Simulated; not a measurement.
# V_O (site 1) in ThTi2O6 (C2/m), charge −1

One charge state (−1) of a vacancy in ThTi2O6 (C2/m), run in a cell of 36 host atoms with 1 O taken out.

Main program and level: unnamed code; plane-wave PAW DFT, r2SCAN; relaxation and single points of a defect supercell at fixed charge in a uniform background.

## Step 1: The starting structure

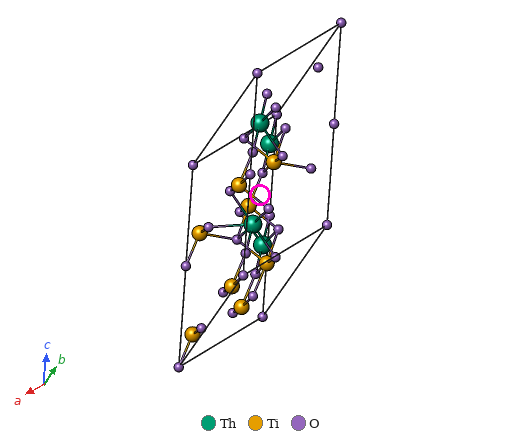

The starting structure, seen slightly off an axis (thorium teal, titanium orange, oxygen purple). A ring marks the centre wherever it is empty. Bonds to atoms that aren't drawn are left out. Some periodic images of atoms are drawn too.

The cell holds 35 atoms: 4 Th, 8 Ti and 23 O. Cell: a = 8.019 Å, b = 8.903 Å, c = 10.567 Å, α = 47.7°, β = 103.1°, γ = 77.1°. It derives from ThTi2O6 (space group C2/m). Nearest the centre at fractional (0.332, 0.356, 0.668): Ti6 at 1.85 Å, Ti10 at 2.05 Å, Th4 at 2.32 Å, O26 at 2.46 Å, O14 at 2.72 Å, O22 at 2.76 Å, O17 at 2.96 Å, O20 at 2.96 Å. The cell carries charge −1.

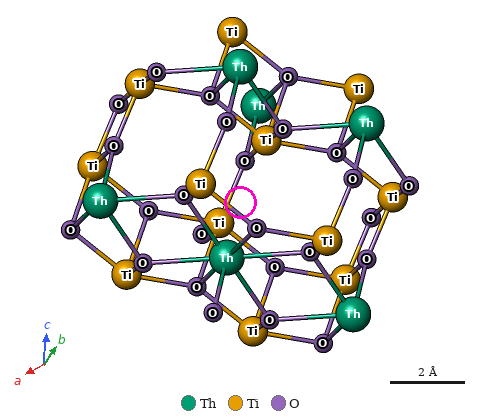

The atoms within 5 Å of the centre. A ring marks the centre wherever it is empty.

Known beforehand: the electronic dielectric constant, principal values (5.17, 5.68, 5.77), and the static one, principal values (19.82, 32.71, 40.56), from a response run on this crystal (DFPT, PBEsol) at that run's own cell.

The cell's shortest repeat is 7.6 Å.

The total moment is held at 1 μB.

## Step 2: Relaxing the atoms, r2SCAN

Each atom starts 0.05 Å or so off its site in a random direction: a symmetric start keeps its symmetry, and would miss off-centre moves and Jahn–Teller distortions. Forces are taken at the zone centre alone. The cell holds 1 electron more than the neutral one, with a uniform background that keeps it neutral on the whole. The electron count is odd, so at least one spin is unpaired; this run locks the moment at 1 μB.

Contents of qm1_M1.relax/input.yaml:

```yaml
crystal:
  lattice:
    - [-3.42962746, 3.82251695, 6.15905317]
    - [6.42191203, 0.0, 6.16558432]
    - [9.85153949, 3.82251695, 0.00653115]
  atoms:
    - { symbol: Th, position: [0.0, 0.0, 0.0] }
    - { symbol: Th, position: [0.0, 0.0, 0.5] }
    - { symbol: Th, position: [0.5, 0.5, 0.0] }
    - { symbol: Th, position: [0.5, 0.5, 0.5] }
    - { symbol: Ti, position: [0.21484676, 0.3912715, 0.28515324] }
    - { symbol: Ti, position: [0.21484676, 0.3912715, 0.78515324] }
    - { symbol: Ti, position: [0.71484676, 0.8912715, 0.28515324] }
    - { symbol: Ti, position: [0.71484676, 0.8912715, 0.78515324] }
    - { symbol: Ti, position: [0.28515324, 0.1087285, 0.21484676] }
    - { symbol: Ti, position: [0.28515324, 0.1087285, 0.71484676] }
    - { symbol: Ti, position: [0.78515324, 0.6087285, 0.21484676] }
    - { symbol: Ti, position: [0.78515324, 0.6087285, 0.71484676] }
    - { symbol: O, position: [0.43677657, 0.15761026, 0.06322343] }
    - { symbol: O, position: [0.43677657, 0.15761026, 0.56322343] }
    - { symbol: O, position: [0.93677657, 0.65761026, 0.06322343] }
    - { symbol: O, position: [0.93677657, 0.65761026, 0.56322343] }
    - { symbol: O, position: [0.06322343, 0.34238974, 0.43677657] }
    - { symbol: O, position: [0.06322343, 0.34238974, 0.93677657] }
    - { symbol: O, position: [0.56322343, 0.84238974, 0.43677657] }
    - { symbol: O, position: [0.56322343, 0.84238974, 0.93677657] }
    - { symbol: O, position: [0.27297369, 0.61691241, 0.22702631] }
    - { symbol: O, position: [0.27297369, 0.61691241, 0.72702631] }
    - { symbol: O, position: [0.77297369, 0.11691241, 0.22702631] }
    - { symbol: O, position: [0.77297369, 0.11691241, 0.72702631] }
    - { symbol: O, position: [0.16787315, 0.14419577, 0.33212685] }
    - { symbol: O, position: [0.16787315, 0.14419577, 0.83212685] }
    - { symbol: O, position: [0.66787315, 0.64419577, 0.33212685] }
    - { symbol: O, position: [0.66787315, 0.64419577, 0.83212685] }
    - { symbol: O, position: [0.33212685, 0.35580423, 0.16787315] }
    - { symbol: O, position: [0.33212685, 0.35580423, 0.66787315] }
    - { symbol: O, position: [0.83212685, 0.85580423, 0.16787315] }
    - { symbol: O, position: [0.83212685, 0.85580423, 0.66787315] }
    - { symbol: O, position: [0.22702631, 0.88308759, 0.27297369] }
    - { symbol: O, position: [0.22702631, 0.88308759, 0.77297369] }
    - { symbol: O, position: [0.72702631, 0.38308759, 0.27297369] }
    - { symbol: O, position: [0.72702631, 0.38308759, 0.77297369] }
  supercell: [1, 1, 1]
  defects: [{ vacancy: 29 }]
total_charge: -1
basis:
  ecutwfc: 500
  xc_grid: 2
hamiltonian:
  xc: r2scan
kpoints:
  mp_grid: { grid: [1, 1, 1] }
magnetization:
  spin_polarized: true
  initial_magnetization: 1
  spin_locking: { lock_magnetization: hard }
scf:
  occupations: { method: fixed }
  max_iter: 60
output:
  forces: true
  charged_corrections:
    epsilon: [[5.55, 0.0, 0.29], [0.0, 5.68, 0.0], [0.29, 0.0, 5.39]]
    static_epsilon: [[24.63, 0.0, 6.23], [0.0, 40.56, 0.0], [6.23, 0.0, 27.9]]
relax:
  f_tol: 0.01
  max_steps: 80
  random_displacement: { amplitude: 0.05, seed: 7277 }
checkpoint:
  write: "../qm1_M1.relax.run"
  compress: false
  write_wavefunctions: true
  write_every: 100000
```

The run is started by

```bash
$ dft run input.yaml --threads 4 --pin off --max-ram 7536MiB --backend cpu --events-out ev --progress --plain --runs-dir out
```

Numbers of over 12 decimals in the logs are rounded to 6 here.

What it wrote:

```text
[... repeated set-up lines and file paths are left out, and long positions are rounded to six places ...]
Warning: This run holds its total moment fixed (magnetization.spin_locking.lock_magnetization: hard) and mixes its density by anderson or broyden (scf.mixing.algorithm, typed or taken by auto). [...]
Engine: dft, aarch64-unknown-linux-gnu
Pseudopotentials: kind: paw
Pseudopotential: Th, paw, valence charge 12, recommended cutoff 500 eV (meta_gga), Th.paw
Pseudopotential: Ti, paw, valence charge 12, recommended cutoff 500 eV (meta_gga), Ti.paw
Pseudopotential: O, paw, valence charge 6, recommended cutoff 500 eV (meta_gga), O.paw
Functional definition: r2SCAN
  parameter k0 = 0.174
  parameter k1 = 0.065
  parameter a1 = 4.9479
  exchange = r2scan_x(k0 = k0, k1 = k1, a1 = a1)
  correlation = r2scan_c
Crystal: 35 atoms, lattice volume = 464.043 Å³
Basis set: ecut = 500 eV, 11805 PW (Γ), exchange–correlation on 120×144×160 points (8 copies of the dense FFT grid, shifted against one another)
Bands: 177, of which v1, the nominal top of the filled ones, is band 142 counted from 1 (141 counted from 0)
Symmetry: 1 space group operations
k-points: 1
Non-local potential: Th, projectors of the file, l = 0: 3, l = 1: 2, l = 2: 2, l = 3: 3
Non-local potential: Ti, projectors of the file, l = 0: 3, l = 1: 2, l = 2: 3, l = 3: 1
Non-local potential: O, projectors of the file, l = 0: 2, l = 1: 2, l = 2: 1
PAW form: soft (Blöchl's): semilocal exchange-correlation on the pseudo side does not see the compensation charge
PAW frozen core: Th, regenerated for the run's functional (the file was generated under x = pbe(κ = 0.804, μ = 0.219515), c = pbe(β = 0.066725))
PAW frozen core: Ti, regenerated for the run's functional (the file was generated under x = pbe(κ = 0.804, μ = 0.219515), c = pbe(β = 0.066725))
PAW frozen core: O, regenerated for the run's functional (the file was generated under x = pbe(κ = 0.804, μ = 0.219515), c = pbe(β = 0.066725))
PAW one-centre angular grid: Th, 974 points (default); XC on 160 Gauss nodes
PAW one-centre angular grid: Ti, 590 points (default); XC on 160 Gauss nodes
PAW one-centre angular grid: O, 302 points (default); XC on 160 Gauss nodes
Initial density: superposition of atomic densities (chi_scale 0.1, normalization cell, long waves kept (reshape's long-wave potential 0.15 eV rms))
Starting moments: Σ|m| = 1 μB on 35 of 35 sites
Initial wavefunctions: pseudopotential atomic-orbital guess
Functional: x = r2scan, c = r2scan; τ floored in thin density (d = 2e-4 eV/Å³)
SCF iter   1: F=—  HF=-86143.341438 eV  |F-HF|=—  |Δ(HF+E_count)|=         —  Δρ=3.31e-2 (↑3.31e-2 ↓3.19e-2)  dr2=2.56e1  dr2_τ=8.49e-1  dr2_m=2.00e-1  M=1.000 μB ∫|m|=1.070 μB  β_m=1.20  ethr=3.10e-3  ⟨swp⟩=5.0  Hψ=1140  notcnv=0  defer=62
preconditioner: auto → Resta (q_TF=auto, 2.512 Å⁻¹)  ε∞=5.3  [insulator: Δε(μ)=0.247 eV  Ē_g=12.059 eV  n_scr=126 (ndim 8)  ℏωp=25.0 eV  f_vac=0.000  ε∞_Penn≈5.3]
spin=Collinear: Resta preconditioning applied to the charge; magnetization (m = ρ↑ − ρ↓) channel mixes plain (no charge-response kernel on spin).
SCF iter   2: F=—  HF=-86141.929044 eV  |F-HF|=—  |Δ(HF+E_count)|=    1.41e0  Δρ=2.15e-2 (↑2.15e-2 ↓2.01e-2)  dr2=8.85e0  dr2_τ=1.18e-1  dr2_m=1.13e-1  M=1.000 μB ∫|m|=1.153 μB  β_m=1.20  ethr=3.10e-3  ⟨swp⟩=3.5  Hψ=581  notcnv=0  defer=64  κ⁻¹=1.0e0(r=1)
SCF iter   3: F=—  HF=-86142.534610 eV  |F-HF|=—  |Δ(HF+E_count)|=   6.06e-1  Δρ=1.50e-2 (↑1.50e-2 ↓1.44e-2)  dr2=3.91e0  dr2_τ=4.71e-2  dr2_m=2.80e-2  M=1.000 μB ∫|m|=1.193 μB  β_m=1.20  ethr=3.10e-3  ⟨swp⟩=2.0  Hψ=504  notcnv=0  defer=65  κ⁻¹=2.0e-1(r=2)
SCF iter   4: F=—  HF=-86142.816216 eV  |F-HF|=—  |Δ(HF+E_count)|=   2.82e-1  Δρ=1.11e-2 (↑1.11e-2 ↓9.45e-3)  dr2=2.01e0  dr2_τ=2.04e-2  dr2_m=3.68e-2  M=1.000 μB ∫|m|=1.233 μB  β_m=1.20  ethr=1.38e-3  ⟨swp⟩=2.0  Hψ=352  notcnv=0  defer=64  κ⁻¹=5.7e-2(r=3)
SCF iter   5: F=—  HF=-86142.816232 eV  |F-HF|=—  |Δ(HF+E_count)|=   1.59e-5  Δρ=6.14e-3 (↑5.85e-3 ↓6.14e-3)  dr2=6.81e-1  dr2_τ=8.40e-3  dr2_m=1.69e-2  M=1.000 μB ∫|m|=1.283 μB  β_m=1.20  ethr=7.10e-4  ⟨swp⟩=3.0  Hψ=691  notcnv=0  defer=63  κ⁻¹=4.9e-2(r=4)
SCF iter   6: F=—  HF=-86142.883109 eV  |F-HF|=—  |Δ(HF+E_count)|=   6.69e-2  Δρ=8.11e-3 (↑8.11e-3 ↓2.38e-3)  dr2=6.18e-1  dr2_τ=8.82e-3  dr2_m=6.70e-2  M=1.000 μB ∫|m|=1.365 μB  β_m=1.20  ethr=2.41e-4  ⟨swp⟩=2.0  Hψ=458  notcnv=0  defer=64  κ⁻¹=5.7e-3(r=5)
SCF iter   7: F=—  HF=-86142.870917 eV  |F-HF|=—  |Δ(HF+E_count)|=   1.22e-2  Δρ=2.12e-3 (↑2.12e-3 ↓1.93e-3)  dr2=7.64e-2  dr2_τ=9.94e-4  dr2_m=1.20e-3  M=1.000 μB ∫|m|=1.353 μB  β_m=1.20  ethr=2.18e-4  ⟨swp⟩=3.0  Hψ=923  notcnv=0  defer=65  κ⁻¹=2.6e-3(r=6)
SCF iter   8: F=—  HF=-86142.880744 eV  |F-HF|=—  |Δ(HF+E_count)|=   9.83e-3  Δρ=2.85e-3 (↑2.85e-3 ↓1.31e-3)  dr2=8.19e-2  dr2_τ=1.21e-3  dr2_m=7.48e-3  M=1.000 μB ∫|m|=1.359 μB  β_m=1.20  ethr=2.70e-5  ⟨swp⟩=3.0  Hψ=535  notcnv=0  defer=67  κ⁻¹=2.0e-3(r=7)
SCF iter   9: F=—  HF=-86142.885481 eV  |F-HF|=—  |Δ(HF+E_count)|=   4.74e-3  Δρ=1.06e-3 (↑1.06e-3 ↓9.75e-4)  dr2=1.47e-2  dr2_τ=2.50e-4  dr2_m=2.15e-4  M=1.000 μB ∫|m|=1.366 μB  β_m=1.20  ethr=2.70e-5  ⟨swp⟩=2.5  Hψ=370  notcnv=0  defer=67  κ⁻¹=3.4e-4(r=8)
SCF iter  10: F=—  HF=-86142.891534 eV  |F-HF|=—  |Δ(HF+E_count)|=   6.05e-3  Δρ=8.70e-4 (↑8.70e-4 ↓4.55e-4)  dr2=7.46e-3  dr2_τ=1.05e-4  dr2_m=6.41e-4  M=1.000 μB ∫|m|=1.376 μB  β_m=1.20  ethr=5.18e-6  ⟨swp⟩=2.0  Hψ=436  notcnv=0  defer=67  κ⁻¹=6.5e-4(r=8)
SCF iter  11: F=—  HF=-86142.892996 eV  |F-HF|=—  |Δ(HF+E_count)|=   1.46e-3  Δρ=2.92e-4 (↑2.92e-4 ↓2.30e-4)  dr2=9.89e-4  dr2_τ=1.79e-5  dr2_m=4.10e-5  M=1.000 μB ∫|m|=1.381 μB  β_m=1.20  ethr=2.64e-6  ⟨swp⟩=2.0  Hψ=436  notcnv=0  defer=67  κ⁻¹=1.6e-4(r=8)
SCF iter  12: F=—  HF=-86142.893129 eV  |F-HF|=—  |Δ(HF+E_count)|=   1.33e-4  Δρ=2.16e-4 (↑2.16e-4 ↓1.39e-4)  dr2=5.01e-4  dr2_τ=8.26e-6  dr2_m=2.81e-5  M=1.000 μB ∫|m|=1.383 μB  β_m=1.20  ethr=3.49e-7  ⟨swp⟩=2.0  Hψ=462  notcnv=0  defer=66  κ⁻¹=5.8e-5(r=8)
SCF iter  13: F=—  HF=-86142.893267 eV  |F-HF|=—  |Δ(HF+E_count)|=   1.39e-4  Δρ=1.15e-4 (↑1.15e-4 ↓6.83e-5)  dr2=1.29e-4  dr2_τ=2.25e-6  dr2_m=1.00e-5  M=1.000 μB ∫|m|=1.385 μB  β_m=1.20  ethr=1.77e-7  ⟨swp⟩=2.0  Hψ=469  notcnv=0  defer=67  κ⁻¹=2.2e-5(r=8)
SCF iter  14: F=—  HF=-86142.893312 eV  |F-HF|=—  |Δ(HF+E_count)|=   4.47e-5  Δρ=3.46e-5 (↑3.26e-5 ↓3.46e-5)  dr2=1.50e-5  dr2_τ=2.83e-7  dr2_m=5.00e-7  M=1.000 μB ∫|m|=1.387 μB  β_m=1.20  ethr=4.57e-8  ⟨swp⟩=3.0  Hψ=546  notcnv=0  defer=67  κ⁻¹=8.5e-6(r=8)
[...]
SCF iter   1: F=—  HF=-86143.811897 eV  |F-HF|=—  |Δ(HF+E_count)|=         —  Δρ=8.98e-7 (↑8.98e-7 ↓8.35e-7)  dr2=1.22e-8  dr2_τ=1.74e-10  dr2_m=1.87e-10  M=1.000 μB ∫|m|=1.306 μB  β_m=1.20  ethr=4.28e-12  ⟨swp⟩=1.0  Hψ=986  notcnv=0
SCF iter   2: F=-86143.811897 eV  HF=-86143.811897 eV  |F-HF|=3.58e-9  |Δ(HF+E_count)|=   2.27e-9  Δρ=6.79e-7 (↑6.79e-7 ↓6.29e-7)  dr2=7.24e-9  dr2_τ=9.11e-11  dr2_m=1.16e-10  M=1.000 μB ∫|m|=1.306 μB  ethr=4.28e-12  ⟨swp⟩=2.0  Hψ=644  notcnv=0
SCF 9 converged in 2 iterations: F = -86143.811897 eV  dr2 = 7.24e-9
NSCF: frozen V_eff on 1 k-points
the band table was solved once a step of the walk had ended and its energy, with any forces and stress, was formed, with the checks that follow a solve (1270 applications of the Hamiltonian). They found nothing against the state; [...]
SCF converged after 2 iterations
Stability not checked: this state was not tested for a lower state beside it, because the mixer in use, unlike msr1, does not test its closes by its own steps (another_mixer; see scf.mixing.algorithm and scf.lower_state_search)
Magnetization: 1.0000 μB (142.0000 up, 141.0000 down)
Absolute magnetization: 1.3087 μB (∫|ρ↑−ρ↓|, with the PAW one-centre terms)
Spin contamination: 0.0067 ħ² per cell (⟨S²⟩ above its minimum at these occupations)
Per-site moments (μB) at R_I (Å): [(0.00319627, 0.958954), (0.00141136, 0.954470), (0.00141041, 0.954415), [... 32 left out ...]
Free energy (F): -86143.811897 eV
Harris-Foulkes:  -86143.811897 eV  (|F-HF|=3.58e-9)
Internal energy: -86143.811897 eV  (E = F + TS)
E sigma→0 (E₀):  -86143.811897 eV
Fermi energy:    11.398103 (↑ 11.398103, ↓ 10.882495) eV
--- Per-component energies (eV) ---
  E_band       = -2000.156954
  E_kinetic    = 7172.892914
  E_local      = -19631.859674  (includes V_loc(G=0)·N_el)
  E_nonlocal   = 1740.569140
  E_hartree    = 7598.281237
  E_xc         = -3952.364717
  E_vxc        = -4317.090066  (∫ρ·V_xc dr)
  E_paw        = -60417.658533  (= ΣΔE_a)
  E_vpaw       = -2433.315782  (= ΣTr[D̂ρ^β])
  E_aug_tail   = 0.024461  (compensation charges beyond the density's cutoff)
  E_vtau       = 272.057677  (kinetic-family band-sum trace: ∫τ·v_τ [+ j·A + Jᵃ·Aᵃ] dr)
  E_ewald      = -18651.525623
  E_core_change = -2.171101  (= ΣΔE_core)
  E_smearing   = -0.000000  (= −TS)
  E_closure    = -0.000000  (closes the sum)
  E_deformation_potential = -18.196617  (in the stress; not in F)
  Σ components = -86143.811897   (vs F -86143.811897, Δ=0.00e0)
--- Forces (eV/Å), atoms counted from 1 ---
  atom   1  Th     0.00022252     0.00021797     0.00283434
  atom   2  Th    -0.00137774     0.00484446    -0.00133386
  atom   3  Th    -0.00166568    -0.00345519    -0.00128559
  atom   4  Th    -0.00026306     0.00048158     0.00095624
  atom   5  Ti    -0.00321491     0.00061044    -0.00023423
  atom   6  Ti     0.00643413     0.00046979    -0.00400149
  atom   7  Ti     0.00475910    -0.00041996    -0.00371894
  atom   8  Ti    -0.00416898    -0.00115208    -0.00098406
  atom   9  Ti    -0.00202711    -0.00289528     0.00494789
  atom  10  Ti    -0.00241640     0.00108365    -0.00369444
  atom  11  Ti     0.00284528    -0.00092184    -0.00218857
  atom  12  Ti    -0.00108219     0.00248861     0.00577303
  atom  13  O     -0.00479381     0.00057606     0.00134692
  atom  14  O      0.00240132     0.00013095     0.00164645
  atom  15  O      0.00031829    -0.00036156    -0.00048784
  atom  16  O     -0.00457140    -0.00167680     0.00073675
  atom  17  O      0.00376982     0.00012795    -0.00173210
  atom  18  O     -0.00493850    -0.00004025    -0.00018088
  atom  19  O     -0.00367590     0.00164346    -0.00075557
  atom  20  O      0.00251384     0.00190439    -0.00202286
  atom  21  O     -0.00074459     0.00042596     0.00100813
  atom  22  O      0.00414956     0.00057482     0.00116384
  atom  23  O     -0.00102040    -0.00107266    -0.00189535
  atom  24  O     -0.00129361    -0.00000021     0.00113261
  atom  25  O      0.00480152     0.00073114    -0.00312274
  atom  26  O     -0.00304435    -0.00179444     0.00511848
  atom  27  O     -0.00346958    -0.00064048     0.00439869
  atom  28  O      0.00388157    -0.00022749    -0.00243489
  atom  29  O      0.00207922    -0.00001461     0.00328802
  atom  30  O      0.00306181    -0.00010598    -0.00457214
  atom  31  O      0.00259406    -0.00079572     0.00366843
  atom  32  O     -0.00179280    -0.00008656    -0.00521799
  atom  33  O      0.00059308    -0.00131710     0.00241954
  atom  34  O      0.00051391     0.00006711     0.00411054
  atom  35  O     -0.00117601    -0.00027836    -0.00514039
  max |Σ_I F_I| component: 1.80e-3 eV/Å
--- Charged-cell corrections in eV (Makov–Payne, q = -1.000 e, ε = [[24.630, 0.000, 6.230], [0.000, 40.560, 0.000], [6.230, 0.000, 27.900]]) ---
  F (periodic)     = -86143.811897  (uncorrected; the corrections below are reported, never added to it)
  E_corr1          = +0.086993  (monopole, q²α_M/2ε̄L, of the cell on which ε is isotropic)
  F Makov-Payne    = -86143.724904  (F + E_corr1; no measured alignment; for a localised charge, not one spread in a band: unchecked)
  no potential alignment in this run, which stands beside a crystal: run the host's input off dft write-host-input, and read the two finished runs by dft place-levels (neither reads a slab, a wire or a sheet, whose cell leaves a vacuum)
--- Band table (eV) ---
  k-point 0 ↑: bands = ["-50.3077", "-50.2676", "-50.2654", "-50.1386", [... 169 left out ...] "14.0533", "14.0889", "14.1048", "14.1297"]
  k-point 0 ↓: bands = ["-50.2237", "-50.1616", "-50.1595", "-49.8930", [... 169 left out ...] "14.0791", "14.1091", "14.1242", "14.1412"]
--- Relaxed structure (8 steps of the walk, 8 accepted, 0 SCFs on fresh bases) ---
  F+E_penalty+E_count = -86143.81189711 eV   max|allowed force component| = 6.500e-3 eV/Å
  atoms:
    - { symbol: Th, position: [-0.002840, 0.009787, 0.001476] }
    - { symbol: Th, position: [0.004171, -0.009618, 0.498271] }
    - { symbol: Th, position: [0.500360, 0.494125, -0.005555] }
    - { symbol: Th, position: [0.493367, 0.501524, 0.505242] }
    - { symbol: Ti, position: [0.212636, 0.399803, 0.282604] }
    - { symbol: Ti, position: [0.213727, 0.388915, 0.784864] }
    - { symbol: Ti, position: [0.714540, 0.888554, 0.284120] }
    - { symbol: Ti, position: [0.716046, 0.896403, 0.786022] }
    - { symbol: Ti, position: [0.284678, 0.113168, 0.214994] }
    - { symbol: Ti, position: [0.283285, 0.105247, 0.715370] }
    - { symbol: Ti, position: [0.781510, 0.602859, 0.217130] }
    - { symbol: Ti, position: [0.783636, 0.614192, 0.713972] }
    - { symbol: O, position: [0.436937, 0.165095, 0.062416] }
    - { symbol: O, position: [0.434525, 0.180214, 0.564087] }
    - { symbol: O, position: [0.936459, 0.658931, 0.062184] }
    - { symbol: O, position: [0.936214, 0.665749, 0.561734] }
    - { symbol: O, position: [0.062142, 0.342880, 0.436317] }
    - { symbol: O, position: [0.055066, 0.330053, 0.943570] }
    - { symbol: O, position: [0.562278, 0.839724, 0.436331] }
    - { symbol: O, position: [0.562320, 0.842831, 0.936455] }
    - { symbol: O, position: [0.269937, 0.627377, 0.222812] }
    - { symbol: O, position: [0.290317, 0.610642, 0.708256] }
    - { symbol: O, position: [0.779788, 0.113116, 0.218937] }
    - { symbol: O, position: [0.775810, 0.121516, 0.728677] }
    - { symbol: O, position: [0.175458, 0.143129, 0.339515] }
    - { symbol: O, position: [0.168516, 0.148919, 0.830305] }
    - { symbol: O, position: [0.662479, 0.638589, 0.336232] }
    - { symbol: O, position: [0.659068, 0.659514, 0.823148] }
    - { symbol: O, position: [0.331181, 0.360840, 0.165860] }
    - { symbol: O, position: [0.830038, 0.849098, 0.168629] }
    - { symbol: O, position: [0.832822, 0.859187, 0.667508] }
    - { symbol: O, position: [0.225637, 0.878435, 0.281145] }
    - { symbol: O, position: [0.225319, 0.869091, 0.773392] }
    - { symbol: O, position: [0.728078, 0.374136, 0.270479] }
    - { symbol: O, position: [0.717473, 0.386584, 0.772999] }
```

Wall time 2.3 min (4 threads of Arm Neoverse V1, shared host); peak memory 1.3 GiB; 8.7 min of CPU time.

(Part 1 of 2 ends here.)

[Logs are printed without paths, hosts, clocks, repeated set-up lines and the standing remarks that a program may print on its own settings, such as how far it seeks lower states.]

[Hosts, paths, dates, database ids (printed as entryN), source tags and the programs' standing remarks are cut or masked in the printed files.]

[A defect's name tells the site on which it was built; relaxed atoms can leave that site.]

[For some hosts the program warned that the k-mesh of the response run may be too coarse for force constants and the static dielectric constant; such warnings are not shown here.]
